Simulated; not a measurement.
# Phonon dispersion of BiClO

BiClO in the tetragonal space group P4/nmm, a = 3.879 Å and c = 7.367 Å. The phonons were computed with PBEsol from force constants that density-functional perturbation theory gave on 4 × 4 × 2 wavevectors (a plane-wave cutoff of 420 eV and 8 × 8 × 4 k-points), at the computed lattice constants.

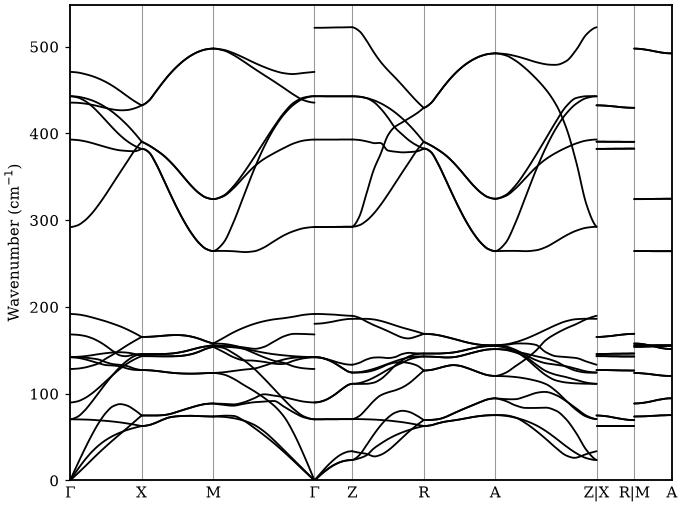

## Read from the plot

1. Which of the acoustic branches coincide along a line from Γ?
2. What is the widest gap in the spectrum on these lines?
3. What is the highest frequency on the path, in cm⁻¹ and in meV?
4. What do the slopes of the acoustic branches at Γ tell?

## Answers

1. Along Γ–Z, for example, the two lowest branches coincide: they are the transverse acoustic pair, which reaches 23.5 cm⁻¹ at Z.
2. It runs from 192 to 263 cm⁻¹, with 12 branches below it.
3. 522 cm⁻¹, which is 64.8 meV.
4. Next to Γ, towards X, the slopes of the three acoustic branches are 1.8, 2.8 and 4.2 km/s; these are the speeds of sound in that direction.

Close to Γ the long-range electric field of the longitudinal optical vibrations matters: towards Z the highest mode starts at 522 cm⁻¹, while without that field no zone-centre mode would lie above 471 cm⁻¹. The splitting depends on the direction from which Γ is reached, so some branches jump there.

Measured cost: 7.2 s on 1 × NVIDIA GB200 with 16 threads of Arm Neoverse V2, shared host (DFPT phonons, PBEsol, BiClO, 6 atoms, k-mesh 8×8×4, cutoff 420 eV, q-mesh 4×4×2).
